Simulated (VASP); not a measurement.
# Electron bands of AlN by PBE, LDA and r²SCAN

AlN (space group P6₃mc, No. 186), with a = 3.111 Å and c = 4.978 Å. The same cell and path were run with PBE, LDA and r²SCAN in VASP. Each set has its zero at its own valence-band top.

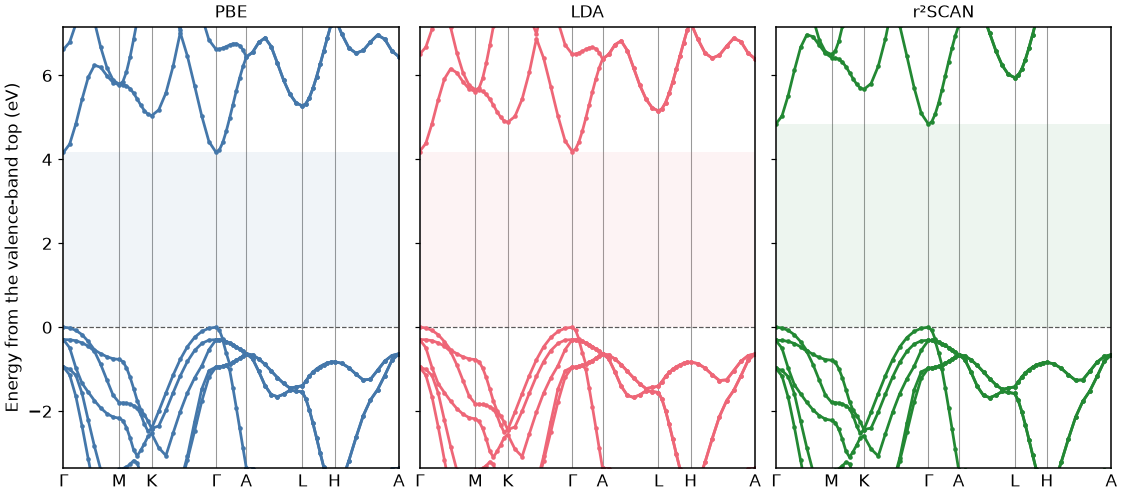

| functional | gap on the path (eV) | smallest vertical gap (eV) | valence top | conduction bottom |
| --- | --- | --- | --- | --- |
| PBE | 4.16 | 4.16 | Γ | Γ |
| LDA | 4.19 | 4.19 | Γ | Γ |
| r²SCAN | 4.84 | 4.84 | Γ | Γ |

r²SCAN gives the widest gap on this path, 4.84 eV, and PBE the narrowest, 4.16 eV: 0.68 eV apart. Both band edges stay at the same points.

Unless a measurement is named, the values are calculated.

Wall times of the underlying runs (VASP, SCF and bands, AlN, 4 atoms, k-mesh 8×8×4, cutoff 460 eV), all on 4 MPI ranks of AMD EPYC 7R43 (Zen 3), shared host:

| level | wall time |
| --- | --- |
| LDA | 24 s |
| PBE | 27 s |
| r2SCAN | 99 s |
